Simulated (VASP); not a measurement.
# Zr₂Ni: density of states

Zr₂Ni (space group I4/mcm, No. 140), with a = 6.450 Å and c = 5.225 Å. Calculated in VASP with the r²SCAN+rVV10 functional (10 × 10 × 10 k-points). The cell was relaxed with r²SCAN+rVV10. Zero is the Fermi level.

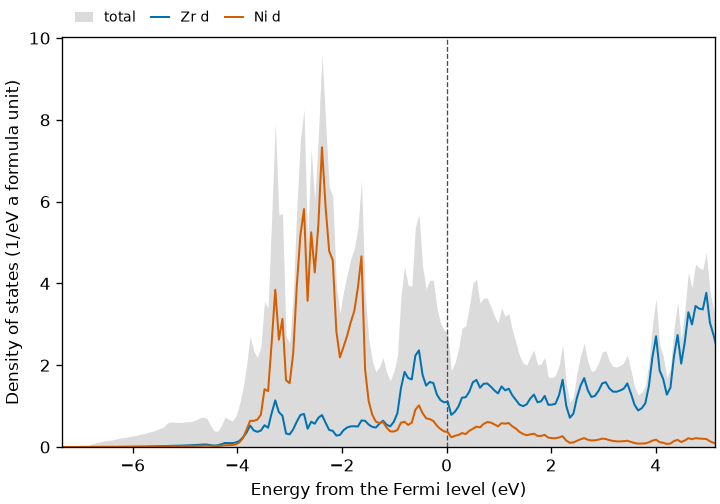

At the Fermi level there are 3.1 states per eV and formula unit. By $\gamma = \pi^2 k_B^2 N(E_F)/3$ this means an electronic heat capacity of 7.3 mJ/(mol K²) times the temperature, before electron–phonon coupling raises it. From about −6.8 eV up to zero the filled states follow one another without a break and hold 18 electrons a formula unit; taken together they are mainly Ni d (about 45 %). The uppermost eV alone is mainly Zr d (about 40 %). The run's other 16 electrons a formula unit lie deeper. The run allowed for magnetic moments and ended with none. Shares are parts of the total, and like the curves by orbital they count only what lies inside spheres round the atoms.

The run (VASP, SCF and DOS, r2SCAN+rVV10, spin-polarised, Zr2Ni, 6 atoms, k-mesh 10×10×10, cutoff 400 eV) took 4.5 min on 8 MPI ranks of Intel Xeon 6975P-C (Granite Rapids), shared host.
